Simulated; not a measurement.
Single-point calculation of Li9Nb8O24 (charge +1) (part 1 of 2)

System: Li9Nb8O24 (defect cell, 41 atoms in the cell, total charge +1).
Method: DFT PBE, scalar-relativistic, plane waves, PAW, spin-polarised.

The structure derives from an entry of the Crystallography Open Database.

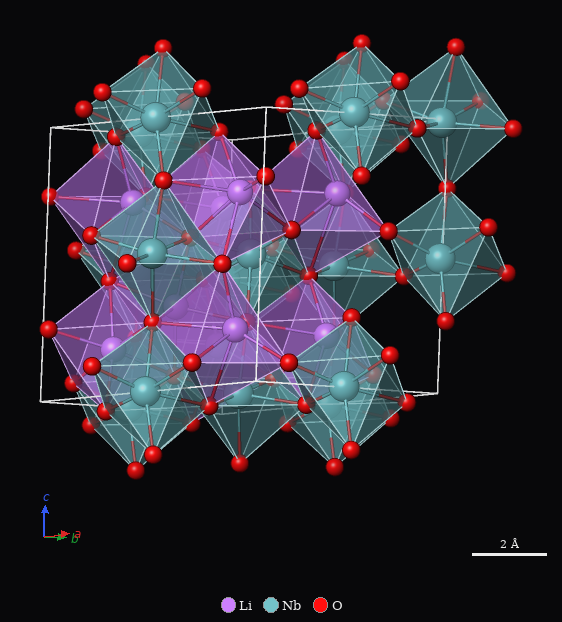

**Figure 1.** The structure as given in the input (polyhedral view of the cell of the calculation, seen at an oblique angle; polyhedra are completed across the faces of the cell). An atom can appear more than once, as a periodic image.

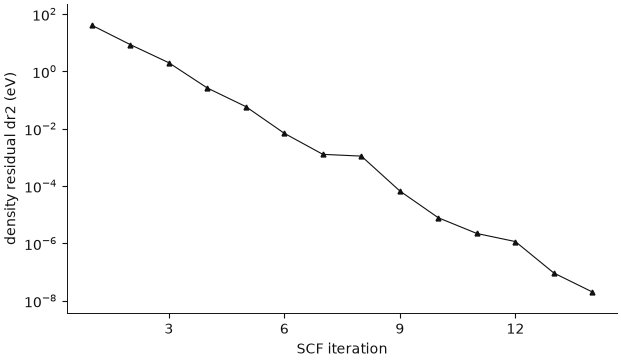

**Figure 2.** Convergence of the self-consistent field: density residual dr2 against the SCF iteration. The residual falls at every step.

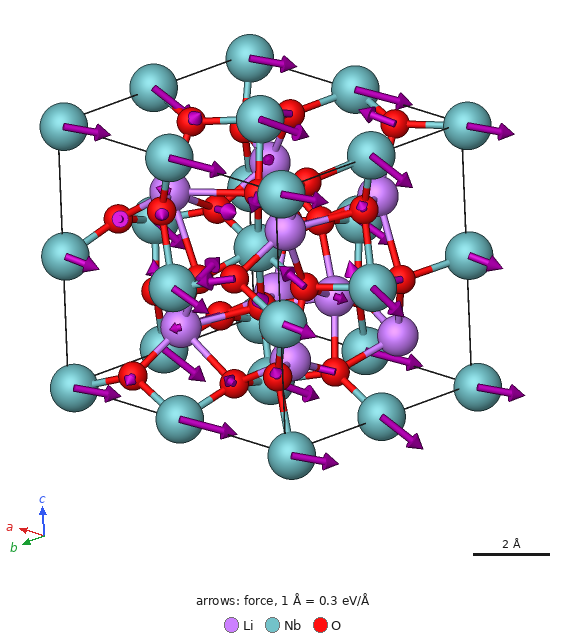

**Figure 3.** Forces on the atoms as pink arrows (ball-and-stick view of the cell of the calculation, seen at an oblique angle); the smallest are left out. The largest act on Nb13 (0.49 eV/Å); Nb10 (0.48 eV/Å); Nb14 (0.44 eV/Å); O39 (0.40 eV/Å), among others. Atoms are counted from 1 in the order of the input and aren't labelled in the picture. The geometry is not a stationary point of this energy.

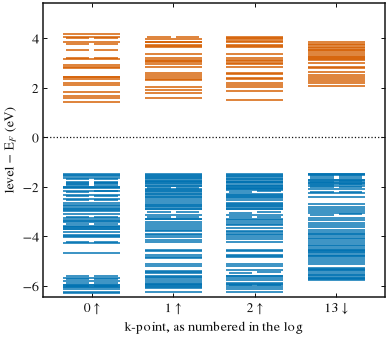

**Figure 4.** Kohn–Sham levels near the Fermi level (dotted) at the few k-points that the log prints; levels within 0.02 eV of each other stand side by side. Among these points the highest filled and lowest empty levels are 2.87 eV apart; the gap on the full mesh, 2.83 eV, has an edge at a point that isn't printed.

The input and output of the run follow.

The input
```yaml
crystal:
  lattice:
    - [-5.1378, -2.96631, 4.499567]
    - [5.1378, -2.96631, 4.499567]
    - [0.0, 5.93262, 4.499567]
  atoms:
    - { symbol: Li, position: [0.1800753239, 0.176726883, 0.185459427] }
    - { symbol: Li, position: [0.7168278383, 0.7125633806, 0.2195818285] }
    - { symbol: Li, position: [0.7115739358, 0.2130536862, 0.7213342143] }
    - { symbol: Li, position: [0.2119628508, 0.7137109293, 0.7215615076] }
    - { symbol: Li, position: [0.7126414662, 0.2138323774, 0.2203023344] }
    - { symbol: Li, position: [0.214117881, 0.7124688106, 0.2213436379] }
    - { symbol: Li, position: [0.2161400664, 0.2117086778, 0.7200404813] }
    - { symbol: Li, position: [0.7313265826, 0.7253656558, 0.7377431511] }
    - { symbol: Nb, position: [-0.0153534443, -0.0138749505, -0.0106504605] }
    - { symbol: Nb, position: [0.5007035765, 0.4953300374, 0.0141953114] }
    - { symbol: Nb, position: [0.4910643212, 0.0044889327, 0.5046970233] }
    - { symbol: Nb, position: [0.0069218002, 0.4963351738, 0.4981571389] }
    - { symbol: Nb, position: [0.4901355914, -0.0035918036, 0.0002800724] }
    - { symbol: Nb, position: [0.0002514605, 0.4845185562, 0.0027856936] }
    - { symbol: Nb, position: [-0.0051167453, -0.0067617043, 0.4922936528] }
    - { symbol: Nb, position: [0.5167625827, 0.5160685998, 0.5239719082] }
    - { symbol: O, position: [0.5705100439, 0.4457835002, 0.2675359648] }
    - { symbol: O, position: [0.0752706594, 0.9414422704, 0.2556516048] }
    - { symbol: O, position: [0.0812956226, 0.4424399392, 0.7630971883] }
    - { symbol: O, position: [0.5781780126, 0.9486527041, 0.7613244148] }
    - { symbol: O, position: [0.7568475922, 0.0781120173, 0.4498504726] }
    - { symbol: O, position: [0.2605441964, 0.5686431779, 0.4539047515] }
    - { symbol: O, position: [0.2475783172, 0.069959132, 0.9507523282] }
    - { symbol: O, position: [0.7556865287, 0.5702587864, 0.9586496561] }
    - { symbol: O, position: [0.9420290419, 0.2460267175, 0.0829468217] }
    - { symbol: O, position: [0.4421990899, 0.7547289972, 0.085327157] }
    - { symbol: O, position: [0.4485785284, 0.2585052912, 0.5772016463], spin: 0.2 }
    - { symbol: O, position: [0.9520135302, 0.7541283911, 0.5842098242] }
    - { symbol: O, position: [0.253113983, 0.4335810272, 0.0952644517] }
    - { symbol: O, position: [0.7494076065, 0.9409300622, 0.0842704623] }
    - { symbol: O, position: [0.7625209263, 0.4447522696, 0.5896429996] }
    - { symbol: O, position: [0.2550214174, 0.9454574302, 0.5849644384], spin: 0.2 }
    - { symbol: O, position: [0.4368861271, 0.0861967494, 0.2608541503] }
    - { symbol: O, position: [0.9468648145, 0.5757442631, 0.2623748707] }
    - { symbol: O, position: [0.9430431984, 0.0783968611, 0.7557246721] }
    - { symbol: O, position: [0.4458170846, 0.5822467177, 0.7682161708] }
    - { symbol: O, position: [0.0888400306, 0.2517736294, 0.4440964958], spin: 0.2 }
    - { symbol: O, position: [0.5825633327, 0.7609180552, 0.4504406092] }
    - { symbol: O, position: [0.5719588666, 0.2531573078, 0.9532619438] }
    - { symbol: O, position: [0.0727705334, 0.7483420587, 0.9505651639] }
    - { symbol: Li, position: [0.3329122503, 0.3301979617, 0.3372419337], spin: 0.2 }
magnetization:
  spin_polarized: true
total_charge: 1
basis:
  ecutwfc: 420
  fft_grid_basis: typed
kpoints:
  mp_grid: { grid: [3, 3, 3] }
hamiltonian:
  xc: pbe
  pseudopotentials: { kind: paw }
scf:
  occupations: { method: gaussian, width: 0.05 }
output:
  forces: true
  stress: false
  eigenvalues: true
  bader: true
  write_density: true
  volumetric_format: npy
  populations: true
```

Launch command:
```bash
dft run input.yaml --threads 4 --pin off --max-ram 10240MiB --backend cpu --events-out ev --progress --plain --runs-dir out
```

Log
```
Engine: dft, x86_64-unknown-linux-gnu
Pseudopotentials: kind: paw
Pseudopotential: Li, paw, valence charge 3, recommended cutoff 420 eV (normal), Li.paw
Pseudopotential: Nb, paw, valence charge 13, recommended cutoff 420 eV (normal), Nb.paw
Pseudopotential: O, paw, valence charge 6, recommended cutoff 420 eV (normal), O.paw
Functional definition: PBE
  parameter kappa = 0.804
  parameter beta = 0.06672455060314922
  exchange = pbe_x(kappa = kappa, mu = beta*pi^2/3)
  correlation = pbe_c(beta = beta)
Crystal: 41 atoms, lattice volume = 411.449 Å³
Basis set: ecut = 420 eV, 8037 PW (Γ), exchange–correlation on 100×100×100 points (8 copies of the dense FFT grid, shifted against one another)
Bands: 179, of which v1, the nominal top of the filled ones, is band 137 counted from 1 (136 counted from 0)
Symmetry: 1 space group operations
Space group: P1 (ITA 1), of the structure as read, at distance tolerance 7.4e-5 Å
Magnetic group: BNS 1.1 (UNI 1), of the structure as read, at distance tolerance 7.4e-5 Å
k-points: 14 of 27 (time reversal used)
Non-local potential: Li, projectors of the file, l = 0: 3, l = 1: 2, l = 2: 1
Non-local potential: Nb, projectors of the file, l = 0: 3, l = 1: 2, l = 2: 2, l = 3: 1
Non-local potential: O, projectors of the file, l = 0: 2, l = 1: 2, l = 2: 1
PAW form: soft (Blöchl's): semilocal exchange-correlation on the pseudo side does not see the compensation charge
PAW one-centre angular grid: Li, 110 points (default); XC on 64 Gauss nodes
PAW one-centre angular grid: Nb, 590 points (default); XC on 64 Gauss nodes
PAW one-centre angular grid: O, 110 points (default); XC on 64 Gauss nodes
Initial density: superposition of atomic densities (chi_scale 0.1, normalization cell, long waves kept (reshape's long-wave potential 0.04 eV rms))
Starting moments: Σ|m| = 0.8 μB on 4 of 41 sites
Initial wavefunctions: pseudopotential atomic-orbital guess
Functional: x = pbe(κ = 0.804, μ = 0.2195149727645171), c = pbe(β = 0.06672455060314922)
SCF iter   1: F=—  HF=-51934.067827 eV  |F-HF|=—  |Δ(HF+E_count)|=         —  Δρ=4.88e-2 (↑4.85e-2 ↓4.88e-2)  dr2=4.08e1  dr2_m=9.18e-2  M=0.000 μB ∫|m|=0.092 μB  β_m=0.30  ethr=3.10e-3  ⟨swp⟩=5.9  Hψ=18864  notcnv=0  defer=158
Mixer restart at iter 1: flushing history
preconditioner: auto → Resta (q_TF=auto, 2.550 Å⁻¹)  ε∞=4.9  [insulator: Δε(μ)=2.553 eV  Ē_g=12.779 eV  σ=0.050 eV  W_gap=1.00  n_scr=110 (ndim 8)  ℏωp=25.4 eV  f_vac=0.000  D(μ)=0.00/eV (n_scr^D=0)  ε∞_Penn≈4.9]
spin=Collinear: Resta preconditioning applied to the charge; magnetization (m = ρ↑ − ρ↓) channel mixes plain (no charge-response kernel on spin).
SCF iter   2: F=—  HF=-51929.542145 eV  |F-HF|=—  |Δ(HF+E_count)|=    4.53e0  Δρ=2.54e-2 (↑2.44e-2 ↓2.54e-2)  dr2=8.61e0  dr2_m=4.74e-2  M=0.000 μB ∫|m|=0.074 μB  β_m=0.40  ethr=3.10e-3  ⟨swp⟩=2.1  Hψ=8413  notcnv=0  defer=934
SCF iter   3: F=—  HF=-51931.959451 eV  |F-HF|=—  |Δ(HF+E_count)|=    2.42e0  Δρ=1.41e-2 (↑1.33e-2 ↓1.41e-2)  dr2=2.01e0  dr2_m=1.18e-2  M=0.000 μB ∫|m|=0.042 μB  β_m=0.69  ethr=3.10e-3  ⟨swp⟩=2.2  Hψ=7378  notcnv=0  defer=934
SCF iter   4: F=—  HF=-51933.214577 eV  |F-HF|=—  |Δ(HF+E_count)|=    1.26e0  Δρ=4.12e-3 (↑4.12e-3 ↓4.08e-3)  dr2=2.64e-1  dr2_m=2.12e-5  M=0.000 μB ∫|m|=0.005 μB  β_m=0.68  ethr=7.32e-4  ⟨swp⟩=2.0  Hψ=7803  notcnv=0  defer=934
SCF iter   5: F=—  HF=-51933.207996 eV  |F-HF|=—  |Δ(HF+E_count)|=   6.58e-3  Δρ=1.94e-3 (↑1.92e-3 ↓1.94e-3)  dr2=5.92e-2  dr2_m=1.71e-5  M=0.000 μB ∫|m|=0.002 μB  β_m=0.71  ethr=9.63e-5  ⟨swp⟩=2.6  Hψ=8088  notcnv=0  defer=934
SCF iter   6: F=—  HF=-51933.230331 eV  |F-HF|=—  |Δ(HF+E_count)|=   2.23e-2  Δρ=5.99e-4 (↑5.99e-4 ↓5.93e-4)  dr2=6.93e-3  dr2_m=5.72e-7  M=0.000 μB ∫|m|=0.001 μB  β_m=0.69  ethr=2.16e-5  ⟨swp⟩=2.0  Hψ=7836  notcnv=0  defer=934
SCF iter   7: F=—  HF=-51933.231118 eV  |F-HF|=—  |Δ(HF+E_count)|=   7.87e-4  Δρ=2.46e-4 (↑2.45e-4 ↓2.46e-4)  dr2=1.28e-3  dr2_m=4.02e-8  M=0.000 μB ∫|m|=0.000 μB  β_m=0.85  ethr=2.53e-6  ⟨swp⟩=2.9  Hψ=7837  notcnv=0  defer=934
SCF iter   8: F=—  HF=-51933.231990 eV  |F-HF|=—  |Δ(HF+E_count)|=   8.72e-4  Δρ=2.66e-4 (↑2.66e-4 ↓2.66e-4)  dr2=1.11e-3  dr2_m=1.17e-9  M=0.000 μB ∫|m|=0.000 μB  β_m=0.66  ethr=4.67e-7  ⟨swp⟩=2.0  Hψ=7676  notcnv=0  defer=934
SCF iter   9: F=—  HF=-51933.231832 eV  |F-HF|=—  |Δ(HF+E_count)|=   1.58e-4  Δρ=5.66e-5 (↑5.65e-5 ↓5.66e-5)  dr2=6.74e-5  dr2_m=5.91e-10  M=0.000 μB ∫|m|=0.000 μB  β_m=0.83  ethr=4.05e-7  ⟨swp⟩=2.0  Hψ=6976  notcnv=0  defer=934
SCF iter  10: F=—  HF=-51933.231875 eV  |F-HF|=—  |Δ(HF+E_count)|=   4.22e-5  Δρ=2.12e-5 (↑2.07e-5 ↓2.12e-5)  dr2=7.83e-6  dr2_m=2.74e-9  M=0.000 μB ∫|m|=0.000 μB  β_m=0.87  ethr=2.46e-8  ⟨swp⟩=2.0  Hψ=7294  notcnv=0  defer=934
SCF iter  11: F=—  HF=-51933.231879 eV  |F-HF|=—  |Δ(HF+E_count)|=   4.51e-6  Δρ=1.15e-5 (↑1.15e-5 ↓1.15e-5)  dr2=2.22e-6  dr2_m=3.13e-10  M=0.000 μB ∫|m|=0.000 μB  β_m=0.87  ethr=2.86e-9  ⟨swp⟩=2.0  Hψ=7442  notcnv=0  defer=934
SCF iter  12: F=—  HF=-51933.231880 eV  |F-HF|=—  |Δ(HF+E_count)|=   7.09e-7  Δρ=8.44e-6 (↑8.44e-6 ↓8.42e-6)  dr2=1.16e-6  dr2_m=4.89e-11  M=0.000 μB ∫|m|=0.000 μB  β_m=0.74  ethr=8.11e-10  ⟨swp⟩=2.0  Hψ=7531  notcnv=0  defer=934
SCF iter  13: F=—  HF=-51933.231880 eV  |F-HF|=—  |Δ(HF+E_count)|=   7.01e-8  Δρ=2.42e-6 (↑2.38e-6 ↓2.42e-6)  dr2=9.25e-8  dr2_m=9.43e-12  M=0.000 μB ∫|m|=0.000 μB  β_m=0.71  ethr=4.22e-10  ⟨swp⟩=2.0  Hψ=6865  notcnv=0  defer=934
SCF iter  14: F=-51933.231880 eV  HF=-51933.231880 eV  |F-HF|=9.17e-9  |Δ(HF+E_count)|=   3.08e-8  Δρ=9.57e-7 (↑9.54e-7 ↓9.57e-7)  dr2=2.02e-8  dr2_m=2.24e-13  M=0.000 μB ∫|m|=0.000 μB  ethr=3.38e-11  ⟨swp⟩=10.4  Hψ=22736  notcnv=0
SCF 1 converged in 14 iterations: F = -51933.231880 eV  dr2 = 2.02e-8
  greatest PAW one-centre occupation: 1.000 electrons in one spin orbital (limit 2), on the Li atom at site 40 (counted from 0), in its partial waves of l = 0
WARN: the starting moments were not kept: the SCF closed with an absolute magnetisation of 9.3e-7 μB, where they sum to 0.8 μB in size (4 sites). That is at most 0.1 of that sum. Measured as dr2_m measures the in/out step, that magnetisation stands 5.7e-14 eV from none, at or under the dr2_threshold of 1.0e-7 eV: it is no larger than a step whose dr2_m would equal this threshold. The system may hold no moment; this SCF shows only that its start led to no more than that. To try another start: raise the starting moments (crystal.atoms[].spin, magnetization.per_species, magnetization.initial_magnetization, or on a non-collinear deck that types none of these the spinor_matrix: blocks that start its atoms; where the total moment is fixed, keep their sum and leave initial_magnetization as it is; typed ones take the place of any that the run laid by itself, positive ones on a crystal's lanthanoids without a Hubbard term where scf.initial_density.shell_occupations: [] is typed) or, if the notice of its spin-set hold's release reads "site moments contracting" or "site moments show no strong build", lengthen the hold (scf.mixing.spin_hold: { on: { confirm: 4 } }). Each may lead to a state that holds a moment. A second SCF, from the converged charge density, with the starting moments and any scf.initial_density.shell_occupations laid on it anew, would have followed, and was not run: the deck does not ask for one (magnetization.retry_lost_moments is false, the default). To let it run, set magnetization.retry_lost_moments: true and run the deck again, where that key's refused combinations let it; where memory then withholds it, that run's warning says so.
SCF converged after 14 iterations
Magnetization: 0.0000 μB (137.0000 up, 137.0000 down)
Absolute magnetization: 0.0000 μB (∫|ρ↑−ρ↓|, with the PAW one-centre terms)
Spin contamination: 0.0000 ħ² per cell (⟨S²⟩ above its minimum at these occupations)
Per-site moments (μB) at R_I (Å): [(6.278042941231452e-10, 0.8197687634115036), (-3.545092326634454e-10, 0.805983836452204), (1.025595670391525e-10, 0.8139855523849574), (5.47336489039103e-10, 0.8141875473450336), (-8.420164921376578e-10, 0.8114382855505579), (-7.426078232886776e-10, 0.8109772631391985), (1.7160895772385667e-9, 0.8166603017747552), (-2.487571615509408e-10, 0.8129216705306089), (-3.584605114992614e-9, 0.7729325753038075), (-2.0971267376981127e-8, 0.7937447093559978), (1.5074535644332264e-8, 0.7813350865497735), (1.6695712274314468e-9, 0.7807439242179534), (-9.607338245175845e-9, 0.7878268292650366), (-9.168018006363855e-9, 0.7804836309293155), (6.430594740739262e-9, 0.7776315958701846), (-1.1457595348688278e-8, 0.8039247873551804), (4.201916914952758e-8, 0.8222615970828017), (-3.1234239942952132e-9, 0.7776315958701846), (4.8419914265993154e-9, 0.7804836309293155), (1.941262382628205e-9, 0.7879372637868616), (3.561050488368811e-9, 0.7791869450717835), (4.2378780833253066e-8, 0.8234991783937228), (1.408077339477686e-8, 0.7878268292650366), (7.465718511817142e-9, 0.7996276672052129), (9.332223844758767e-9, 0.7875645739000712), (5.320644419852835e-9, 0.7932052544990201), (-5.9125876704642324e-8, 0.824273995417139), (-1.3548405522635616e-9, 0.7888504743212964), (4.2835340718217654e-8, 0.8169750422508403), (4.7464215766166065e-11, 0.7822421893124384), (4.290885668839435e-9, 0.8080660028334231), (-7.882796620552232e-8, 0.7813350865497735), (2.8685024310339967e-8, 0.8009758315557018), (2.226401605628703e-9, 0.7807439242179534), (5.958030192625351e-9, 0.7729325753038075), (1.2316485305373245e-8, 0.8039247873551804), (-5.315305635009649e-8, 0.8031106339547612), (6.278987653638457e-9, 0.8070664870614161), (1.5654321450152955e-8, 0.7937447093559978), (4.230646620526461e-9, 0.7792267437146085), (-2.5836020879245572e-11, 0.8370801116507293)]
Free energy (F): -51933.231880 eV
Harris-Foulkes:  -51933.231880 eV  (|F-HF|=9.17e-9)
Internal energy: -51933.231880 eV  (E = F + TS)
E sigma→0 (E₀):  -51933.231880 eV
Fermi energy:    9.261676 eV
--- Per-component energies (eV) ---
  E_band       = -2010.777610
  E_kinetic    = 7571.664698
  E_local      = -16528.310740  (includes V_loc(G=0)·N_el)
  E_nonlocal   = 1762.534345
  E_hartree    = 5548.081969
  E_xc         = -3280.348161
  E_vxc        = -4098.073666  (∫ρ·V_xc dr)
  E_paw        = -28556.372801  (= ΣΔE_a)
  E_vpaw       = -1814.818310  (= ΣTr[D̂ρ^β])
  E_aug_tail   = 0.059353  (compensation charges beyond the density's cutoff)
  E_ewald      = -18450.540545
  E_smearing   = -0.000000  (= −TS)
  E_closure    = 0.000000  (closes the sum)
  E_deformation_potential = 18.496454  (in the stress; not in F)
  Σ components = -51933.231880   (vs F -51933.231880, Δ=0.00e0)
```

Timing: the run behind this (41 atoms in its input) took 4.3 min of wall time on 4 threads of Intel Xeon Platinum 8259CL (Skylake/Cascade Lake), with a peak memory of 2.6 GiB. The host was shared with other jobs. The program was a development build.
